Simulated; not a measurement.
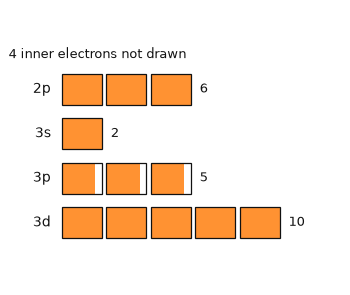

Fig. 1: The outer shells as the input fills them: a box for each of the 2l + 1 orbitals, shaded by the share of the shell that is filled, with the electron count at the right.

Br⁸⁺: atomic calculation

- system: the bromine ion Br⁸⁺ in the configuration [Ne] 3s2 3p5 3d10 (3p1/2: 1, 3p3/2: 4).
- method: Dirac Kohn-Sham, relativistic LDA (MacDonald-Vosko exchange, VWN5 correlation), spin-unpolarised, spherical densities, finite nucleus (the in-house radial solver)

Input:
```
Z 35
configuration [Ne] 3s2 3p1 3p4 3d10
relativity Dirac
functional lda_x_rel,vwn5
spin unpolarised
j_filling energy
nucleus finite rms 4.1629 fm
c 137.035999084
```

Energies in input and log are in hartree, lengths in bohr (the nuclear radius in fm).

Log:
```
1s1/2   1   2.0000        -492.65341718
2s1/2   1   2.0000         -69.00844366
2p1/2   1   2.0000         -62.84753155
2p3/2   1   4.0000         -61.10889364
3s1/2   1   2.0000         -14.02785914
3p1/2   1   1.0000         -11.85492872
3p3/2   1   4.0000         -11.59441725
3d3/2   1   4.0000          -7.77759558
3d5/2   1   6.0000          -7.73402397
Etot -2575.933343354277
Ekin 2635.4361216329594
Encl -6073.473345499218
Eh 943.606206974257
Exc -81.50232646227494
err 4.15591714387026e-09
it 14
```

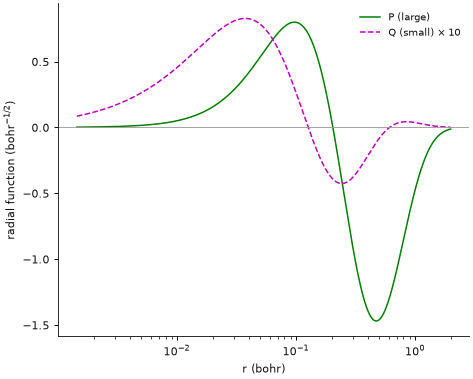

Fig. 2: The large and small radial components of the 3p1/2 spinor. The spinor has κ = 1: the large component has l = 1 and 1 radial node (r = 0.204 bohr), the small one has l = 0. The small component carries 0.074 % of the norm; ⟨r⟩ = 0.547 bohr and the eigenvalue is −322.6 eV.

Key numbers:

- outcome: converged
- total energy: −2575.9333 hartree
- kinetic energy: 2635.4361 hartree
- electron–nucleus energy: −6073.4733 hartree
- Hartree energy: 943.606207 hartree
- exchange–correlation energy: −81.502326 hartree
- radius at density 0.001 e/bohr³: 1.82 bohr
- SCF iterations: 14
- hardware: 1 CPU thread, shared host

Run time: the run behind this took 0.07 s of wall time on one thread (processor not recorded).
